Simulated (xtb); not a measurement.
System: Sb₂Rh, space group P2_1/c (No. 14).

Input of the run:
```
Sb2Rh
1.0
    6.6156000000      0.0000000000      0.0000000000
    0.0000000000      6.5596000000      0.0000000000
   -3.0166641171      0.0000000000      5.9665450006
Sb Rh
8 4
Direct
    0.3500000000      0.1400000000      0.6730000000
    0.6500000000      0.6400000000      0.8270000000
    0.6500000000      0.8600000000      0.3270000000
    0.3500000000      0.3600000000      0.1730000000
    0.1600000000      0.8670000000      0.8730000000
    0.8400000000      0.3670000000      0.6270000000
    0.8400000000      0.1330000000      0.1270000000
    0.1600000000      0.6330000000      0.3730000000
    0.2770000000      0.5000000000      0.7880000000
    0.7230000000      0.0000000000      0.7120000000
    0.7230000000      0.5000000000      0.2120000000
    0.2770000000      0.0000000000      0.2880000000
```

Run as:
```bash
xtb POSCAR --gfnff --grad
# again on the cell scaled to each volume, in the same folder, so with the first run's topology
```

Method: interatomic potential or force field; energies at scaled volumes of the given cell, shape and fractions fixed, counted from the fit's minimum, third-order Birch-Murnaghan fit (xtb 6.7.1).

- method: GFN-FF
- potentials: GFN FF

Predict the energy against volume. The volume takes the values 20.28, 20.71, 21.15, 21.58, 22.01, 22.44, 22.87 Å³/atom.

A third-order Birch–Murnaghan fit gives V0 = 22.69 Å³/atom, B0 = 53.8 GPa and B′ = 5.2. The energy falls from 53.92 meV/atom at volume 20.28 Å³/atom to 0.23 meV/atom at 22.87 Å³/atom.

```json
{"volume (Å³/atom)": "20.28", "energy (meV/atom)": "53.92"}
{"volume (Å³/atom)": "20.71", "energy (meV/atom)": "34.82"}
{"volume (Å³/atom)": "21.15", "energy (meV/atom)": "20.37"}
{"volume (Å³/atom)": "21.58", "energy (meV/atom)": "10.09"}
{"volume (Å³/atom)": "22.01", "energy (meV/atom)": "3.70"}
{"volume (Å³/atom)": "22.44", "energy (meV/atom)": "0.47"}
{"volume (Å³/atom)": "22.87", "energy (meV/atom)": "0.23"}
```

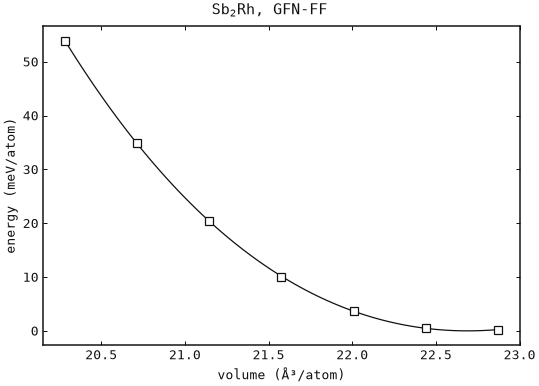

Keep in mind: periodic GFN-FF energy per atom depends on the supercell; shape and atomic fractions are frozen while scaling, which makes layered, chain and framework solids too stiff.

Cost: the xtb run behind this needed 0.54 s (wall time) on one thread of Intel Xeon Platinum 8259CL (Skylake/Cascade Lake). The host was shared with other jobs, which can slow a run.
